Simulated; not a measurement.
# V_O (−1) in a 72-atom cell of SnO2 (P4_2/mnm), part 2 of 2

How does the lattice of SnO2 (P4_2/mnm) respond to V_O at charge −1, and which states lie at the filling edge? The model is a cell of 72 host atoms with 1 O taken out.

Plane-wave PAW DFT, r2SCAN; relaxation and single points of a defect supercell at fixed charge in a uniform background.

So far: Starting point; Relaxation, r2SCAN.

### 2. Relaxation, r2SCAN (continued)

Level of this step: plane-wave PAW DFT, r2SCAN; relaxation of all atoms of a defect supercell at fixed charge in a uniform background; PAW set soft_1.

Relaxation path:

| step | energy less that of the first step (eV) | largest force component (eV/Å) |
| --- | --- | --- |
| 1 | 0.0000 | 2.3121 |
| 2 | -1.5112 | 1.0803 |
| 3 | -1.7942 | 0.0631 |
| 4 | -1.7982 | 0.0683 |
| 5 | -1.7993 | 0.0217 |
| 6 | -1.7996 | 0.0174 |

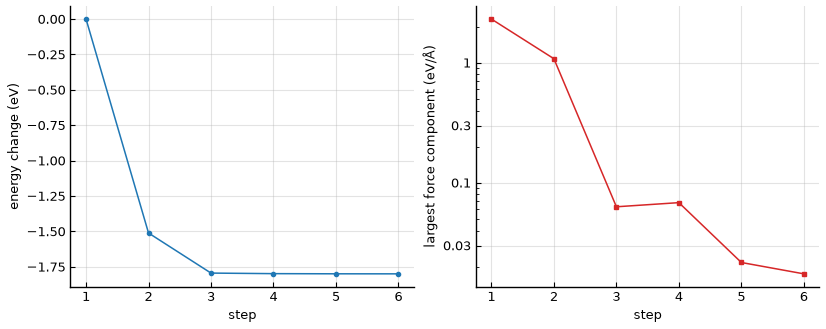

Energy and largest force along the relaxation.

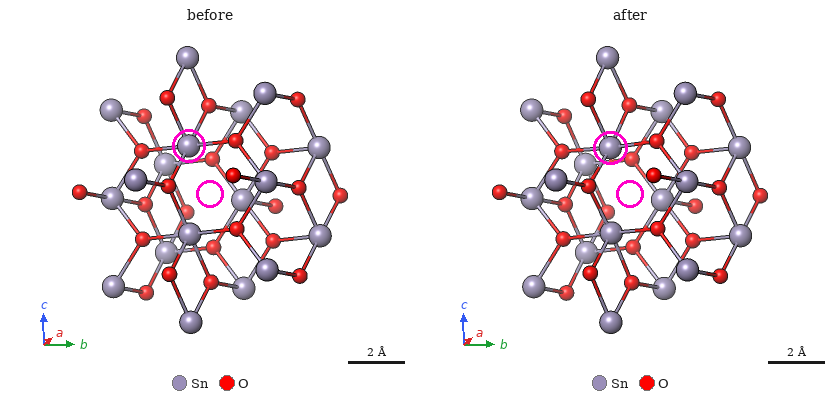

Before and after: the atoms that start within 5 Å of the centre. Sn67, which moves most, is ringed if it is among them. A ring with no atom in it marks the empty centre.

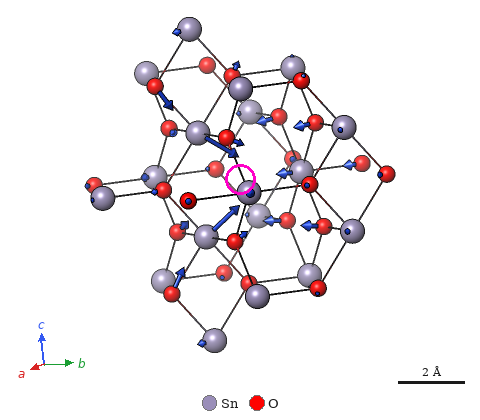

Displacements in the relaxation from the typed sites near the centre, exaggerated, the mean shift taken out; the longest in the cell stands for 0.10 Å. A ring marks the centre wherever it is empty.

The atoms that moved most (Å, from the sites as typed, ahead of the random displacement, the mean shift of all atoms taken out):

| atom | dx | dy | dz | length |
| --- | --- | --- | --- | --- |
| Sn67 | -0.058 | 0.058 | -0.056 | 0.099 |
| Sn61 | -0.052 | 0.052 | 0.051 | 0.090 |
| O50 | -0.022 | 0.024 | -0.049 | 0.059 |
| O38 | -0.022 | 0.020 | 0.046 | 0.055 |
| O29 | 0.035 | -0.030 | 0.008 | 0.047 |
| O28 | 0.031 | -0.034 | 0.005 | 0.046 |
| O34 | 0.029 | -0.033 | -0.006 | 0.044 |
| O35 | 0.033 | -0.029 | -0.003 | 0.044 |

The largest force component ends at 0.0174 eV/Å, within the tolerance of 0.02 eV/Å. The energy fell by 1.80 eV, counted from the randomly displaced start.

Neighbours of the ideal centre at the end:

| atom | distance (Å) |
| --- | --- |
| Sn67 | 1.969 |
| Sn61 | 1.975 |
| Sn25 | 2.020 |
| O44 | 2.624 |
| O28 | 2.883 |
| O29 | 2.884 |
| O34 | 2.887 |
| O35 | 2.890 |
| O12 | 2.900 |
| O70 | 2.907 |
| O18 | 2.908 |
| O64 | 2.908 |

### 3. Single point on the relaxed structure

The relaxed structure is kept and the sampling changed to a 2×2×2 shifted mesh. This run also reports how far each state near the gap is spread, and the spin density at the nuclei.

The sampling is now a 2×2×2 shifted mesh.

The input, qm1_M1.point/input.yaml:

```yaml
crystal:
  checkpoint: "../qm1_M1.relax.run"
  host: checkpoint
total_charge: -1
basis:
  ecutwfc: 500
  xc_grid: 2
hamiltonian:
  xc: r2scan
  pseudopotentials: { kind: paw, paw: { folder: soft_1 } }
kpoints:
  mp_grid: { grid: [2, 2, 2], shift: [0.5, 0.5, 0.5] }
magnetization:
  spin_polarized: true
  initial_magnetization: 1
  spin_locking: { lock_magnetization: hard }
scf:
  occupations: { method: fermi_dirac, width: 0.01 }
  max_iter: 60
output:
  forces: true
  eigenvalues: true
  charged_corrections:
    epsilon: [4.6, 4.6, 4.91]
    static_epsilon: [13.48, 13.48, 10.42]
    defect_position: [0.402971, 0.597029, 0.5]
  eigenstates: { localisation: true }
  populations: true
  efg: {}
checkpoint:
  read: "../qm1_M1.relax.run"
  write: "../qm1_M1.point.run"
  compress: false
  write_wavefunctions: false
  write_every: 100000
```

Started as:

```console
$ dft run input.yaml --threads 4 --pin off --max-ram 15073MiB --backend cpu --events-out ev --progress --plain --runs-dir out
```

Numbers of over 12 decimals in the logs are rounded to 6 here.

The program printed:

```text
[...]
crystal.checkpoint: the structure is that of <dir>, a `relax` run, at its step 6: its result, under r2scan at a charge of -1 e; 71 atoms read, 0 with a starting moment; crystal.structure_sha256 for this input is
Sn: output.efg is read without spin–orbit coupling, which moves field gradients at and beside such atoms by some per cent and up to a factor of two; PAW files take it under magnetization.noncollinear and magnetization.spin_orbit
[...]
Crystal: 71 atoms, lattice volume = 869.415 Å³
Basis set: ecut = 500 eV, 22119 PW (Γ), exchange–correlation on 144×144×144 points (8 copies of the dense FFT grid, shifted against one another)
Bands: 381, of which v1, the nominal top of the filled ones, is band 310 counted from 1 (309 counted from 0)
Symmetry: 1 space group operations
[...]
k-points: 4 of 8 (time reversal used)
[...]
Stability of the state it starts from, as read at its close in the collinear treatment: not read, because the mixer in use, unlike msr1, does not test its closes by its own steps (another_mixer); its run was given moments
Starting moments: Σ|m| = 1 μB on 71 of 71 sites; this step starts from the density that it was given
[...]
SCF iter  10: F=-171648.380678 eV  HF=-171648.380678 eV  |F-HF|=5.30e-9  |Δ(HF+E_count)|=   3.59e-8  Δρ=7.15e-7 (↑6.95e-7 ↓7.15e-7)  dr2=1.13e-8  dr2_τ=9.36e-11  dr2_m=3.24e-10  M=1.000 μB ∫|m|=1.050 μB  ethr=6.89e-12  ⟨swp⟩=4.0  Hψ=7762  notcnv=0
SCF 1 converged in 10 iterations: F = -171648.380678 eV  dr2 = 1.13e-8
[...]
this state was not tested for a lower state beside it, because the mixer in use, unlike msr1, does not test its closes by its own steps (another_mixer; see scf.mixing.algorithm and scf.lower_state_search)
SCF converged after 10 iterations
Magnetization: 1.0000 μB (310.0000 up, 309.0000 down)
Absolute magnetization: 1.0362 μB (∫|ρ↑−ρ↓|, with the PAW one-centre terms)
[...]
Per-site moments (μB) at R_I (Å): [(0.00713378, 0.849095), (0.00930939, 0.848211), (0.00755211, 0.849095), [... 68 left out ...]
Free energy (F): -171648.380678 eV
[...]
Internal energy: -171648.380678 eV  (E = F + TS)
E sigma→0 (E₀):  -171648.380678 eV
Fermi energy:    11.893194 (↑ 12.189204, ↓ 10.951650) eV
[...]
--- Forces (eV/Å), atoms counted from 1 ---
  atom   1  Sn     0.00337432     0.01188492     0.00100789
  atom   2  Sn     0.00781475    -0.00446045     0.00272666
  [... 9 atoms left out ...]
  atom  12  O     -0.02055087    -0.05064600    -0.03295180
  [... 12 atoms left out ...]
  atom  25  Sn     0.06422829    -0.06471554    -0.00057559
  [... 2 atoms left out ...]
  atom  28  O     -0.06946564    -0.03283433    -0.09747304
  atom  29  O      0.02592670     0.06262860    -0.12855509
  [... 4 atoms left out ...]
  atom  34  O     -0.06519268    -0.02995145     0.12667004
  atom  35  O      0.03440422     0.06978376     0.09776127
  [... 8 atoms left out ...]
  atom  44  O      0.01083279    -0.00947866     0.00336892
  [... 16 atoms left out ...]
  atom  61  Sn     0.00891923     0.00954363     0.01888943
  [... 5 atoms left out ...]
  atom  67  Sn    -0.00485950    -0.01575135    -0.00997222
  [... 2 atoms left out ...]
  atom  70  O      0.04414439     0.02013703     0.03178117
  [... 1 atom left out ...]
  max |Σ_I F_I| component: 1.06e-3 eV/Å
--- PAW observables at the nuclei: V_zz in 10²¹ V/m², potentials from the cell's mean, atoms counted from 1 ---
  [... 22 lines on atoms farther from the defect left out ...]
  atom  12  O  V_zz =   -10.319038   η = 0.1570   by run symmetry: allowed
            electrostatic potential = -626.973848 V   contact ρ = 2156.102655 e/Å³   contact ρ_s (e/Å³): all electrons +0.274109, valence +0.285916
  [... 24 lines on atoms farther from the defect left out ...]
  atom  25  Sn V_zz =    -7.624189   η = 0.3183   by run symmetry: allowed
[...]
atom  28  O  V_zz =   -10.209174   η = 0.1152   by run symmetry: allowed
[...]
atom  29  O  V_zz =   -10.206680   η = 0.1211   by run symmetry: allowed
[...]
atom  34  O  V_zz =   -10.206218   η = 0.1195   by run symmetry: allowed
[...]
atom  35  O  V_zz =   -10.207085   η = 0.1143   by run symmetry: allowed
[...]
atom  44  O  V_zz =   -10.549416   η = 0.1898   by run symmetry: allowed
[...]
atom  61  Sn V_zz =    +5.941392   η = 0.4377   by run symmetry: allowed
[...]
atom  67  Sn V_zz =    +5.728935   η = 0.4630   by run symmetry: allowed
[...]
atom  70  O  V_zz =   -10.310160   η = 0.1523   by run symmetry: allowed
[...]
F Makov-Payne    = n/a  (the rows are of the electrons' constant alone; dft place-levels tells what screens the charge)
[...]
--- Band table (eV; the first three rows and the last of 8) ---
[...]
[... further k-points left out ...]
--- Löwdin populations: 71 sites ---
  site symbol       q [e]    m [muB]
     0     Sn     12.1758     0.0221
     1     Sn     12.1799     0.0293
  [... 9 atoms left out ...]
    11      O      6.8643     0.0126
  [... 12 atoms left out ...]
    24     Sn     12.4258     0.0501
  [... 2 atoms left out ...]
    27      O      6.8608     0.0127
    28      O      6.8608     0.0127
  [... 4 atoms left out ...]
    33      O      6.8609     0.0128
    34      O      6.8609     0.0128
  [... 8 atoms left out ...]
    43      O      6.8653     0.0177
  [... 16 atoms left out ...]
    60     Sn     12.4857     0.0415
  [... 5 atoms left out ...]
    66     Sn     12.4948     0.0430
  [... 2 atoms left out ...]
    69      O      6.8643     0.0129
  [... 1 atom left out ...]
  spilling = 0.005076 (of n_electrons = 619.000000)
```

Run time: 5.8 min. Hardware: 4 threads of Arm Neoverse V2, shared host; peak memory 8 GiB.

In the SCF lines HF is the Harris–Foulkes energy and dr2 the Hartree energy of the density residual, in eV; the loop may stop once dr2 is under the threshold and the program's other checks hold. Hψ counts applications of the Hamiltonian.

Under r2SCAN at a 2×2×2 shifted mesh the largest force component on this structure is 0.13 eV/Å, so it isn't at rest in these settings.

From eigenstates.tsv, first k-point; energies on the run's zero. The participation number counts the atoms that a state is spread over, of 71; bands count from 0.

| spin | band | energy (eV) | occupation | participation | largest share on | share |
| --- | --- | --- | --- | --- | --- | --- |
| down | 303 | 8.268 | 1.00 | 36.6 | O50 | 0.06 |
| down | 304 | 8.331 | 1.00 | 31.1 | O51 | 0.06 |
| down | 305 | 8.357 | 1.00 | 35.3 | O27 | 0.06 |
| down | 306 | 8.377 | 1.00 | 35.7 | O44 | 0.06 |
| down | 307 | 8.675 | 1.00 | 45.9 | O50 | 0.03 |
| down | 308 | 10.026 | 1.00 | 13.8 | Sn67 | 0.15 |
| down | 309 | 11.968 | 0.00 | 63.6 | Sn67 | 0.03 |
| down | 310 | 12.538 | 0.00 | 15.4 | Sn25 | 0.21 |
| down | 311 | 12.749 | 0.00 | 15.5 | Sn61 | 0.16 |
| down | 312 | 13.558 | 0.00 | 62.4 | Sn37 | 0.03 |
| down | 313 | 13.688 | 0.00 | 57.9 | Sn2 | 0.05 |
| up | 304 | 8.314 | 1.00 | 31.2 | O51 | 0.06 |
| up | 305 | 8.339 | 1.00 | 35.5 | O27 | 0.06 |
| up | 306 | 8.361 | 1.00 | 36.1 | O44 | 0.05 |
| up | 307 | 8.657 | 1.00 | 45.8 | O50 | 0.03 |
| up | 308 | 9.920 | 1.00 | 13.9 | Sn67 | 0.14 |
| up | 309 | 11.912 | 1.00 | 63.7 | Sn67 | 0.03 |
| up | 310 | 12.465 | 0.00 | 14.9 | Sn25 | 0.21 |
| up | 311 | 12.678 | 0.00 | 15.0 | Sn61 | 0.16 |
| up | 312 | 13.507 | 0.00 | 62.4 | Sn37 | 0.03 |
| up | 313 | 13.642 | 0.00 | 57.2 | Sn2 | 0.05 |
| up | 314 | 13.723 | 0.00 | 57.7 | Sn25 | 0.05 |

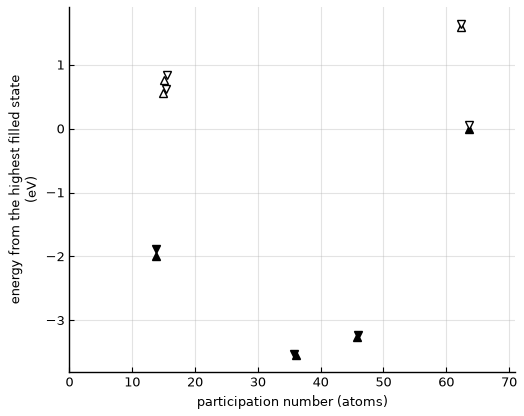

States next to the filling edge at the first k-point: energy against spread. Filled marks are occupied, open marks empty; triangles up and down are the spins.

Valence electrons by atom (Löwdin), nearest atoms first, with the excess over far atoms of the same element, which can also hold differences between inequivalent host sites (the log counts sites from 0):

| atom | distance from the centre (Å) | electrons | excess |
| --- | --- | --- | --- |
| Sn67 | 1.97 | 12.495 | 0.317 |
| Sn61 | 1.98 | 12.486 | 0.308 |
| Sn25 | 2.02 | 12.426 | 0.248 |
| O44 | 2.62 | 6.865 | -0.003 |
| O28 | 2.88 | 6.861 | -0.008 |
| O29 | 2.88 | 6.861 | -0.008 |
| O34 | 2.89 | 6.861 | -0.008 |
| O35 | 2.89 | 6.861 | -0.008 |

The atoms' spheres hold 0.57 of the 1 μB, none over 0.02 μB.

Contact couplings A = (2/3) μ0 ge μB gN μN ρs / (2S h), for each element's most abundant magnetic isotope:

| atom | isotope | distance from the centre (Å) | contact spin density (e/Å³) | A (MHz) |
| --- | --- | --- | --- | --- |
| Sn2 | 119Sn | 7.25 | 6.51 | -1617.8 |
| Sn25 | 119Sn | 2.02 | 6.25 | -1552.2 |
| Sn36 | 119Sn | 5.63 | 5.60 | -1391.4 |
| Sn48 | 119Sn | 5.63 | 5.59 | -1389.0 |
| Sn8 | 119Sn | 5.65 | 5.55 | -1379.2 |
| Sn14 | 119Sn | 5.65 | 5.52 | -1370.7 |
| Sn37 | 119Sn | 6.22 | 5.44 | -1350.3 |
| Sn20 | 119Sn | 6.22 | 5.44 | -1350.2 |
| Sn1 | 119Sn | 4.82 | 4.90 | -1216.3 |
| Sn66 | 119Sn | 4.83 | 4.85 | -1205.2 |

From the caveats of place-levels on the r2SCAN run of this state at a 2×2×2 shifted mesh, each cut to its opening words:

- charge −1 (1 μB): it parts from the run at its places by a charge that spreads by about 3.8 Å along one vector (1.7 Å or more is wide), by its potential at epsilon [4.6, 4.6, [...]
- charge −1 (1 μB): a band-filling correction moves a carrier to the host's band edge, which changes its energy by -1.303 eV
- charge −1 (1 μB): its displacements don't fall off away from the defect: farther atoms stand 0.015 Å off the host's places
- charge −1 (1 μB): its moments are held at its close (magnetization.spin_locking), by a field of 0.022 eV a Bohr magneton, and its energy and levels are of the state that this [...]
- charge −1 (1 μB): flagged: stability check not made

### 4. What came out

| Item | Value |
| --- | --- |
| charge | −1 |
| total moment | 1.00 μB, locked in the input |
| energy gained in the first finished relaxation of this state as set up | 1.80 eV, from the randomly displaced start |
| largest displacement from the ideal sites | 0.10 Å |
| atoms nearest to the centre | Sn 1.97, Sn 1.98, Sn 2.02, O 2.62, O 2.88, O 2.88, O 2.89, O 2.89, O 2.90, O 2.91, O 2.91, O 2.91 Å |
| states at the filling edge | highest filled above lowest empty |

In words: At charge −1 the cell relaxes by 1.80 eV from its start (a figure that depends in part on that start) in its first finished relaxation; after the last one (r2SCAN) atoms stand up to 0.10 Å from the ideal sites. place-levels (r2SCAN) holds charge −1 at 1 μB, and puts (0/−1) at 1.82 eV (with band filling) above the valence top, with a gap of 1.80 eV. The energy fell by 1.800 eV from the randomly displaced start; against the sites as typed, Sn67 ends farthest off, by 0.10 Å, once the mean shift is taken out. Against a neutral run at the same places, place-levels reads the difference in charge as wide (3.77 Å where it is widest against the cell, wide from 1.66 Å); the carrier so read can be that of either run. Under r2SCAN at a 2×2×2 shifted mesh, the highest filled level lies above the lowest empty one, over k-points or spin channels, under a smearing of 0.01 eV. Under r2SCAN at a 2×2×2 shifted mesh, the place-levels run that reads this state adds a band-filling term of -1.30 eV, which it does where it finds carriers beyond a band edge of the host. Under r2SCAN the spin or a carrier reads as spread out; as far as it is, those hyperfine couplings shrink as the cell grows and aren't those of a centre alone. Keep in mind: r2SCAN makes the gap too small and tends to spread out bound carriers; spin–orbit coupling, which can matter with heavy atoms, is left out; force components of up to 0.13 eV/Å remain in a run at the final settings.

[Logs are printed without paths, hosts, clocks, repeated set-up lines and the standing remarks that a program may print on its own settings, such as how far it seeks lower states.]

[Hosts, paths, dates, database ids (printed as entryN), source tags and the programs' standing remarks are cut or masked in the printed files.]

[A defect's name tells the site on which it was built; relaxed atoms can leave that site.]

[For some hosts the program warned that the k-mesh of the response run may be too coarse for force constants and the static dielectric constant; such warnings are not shown here.]
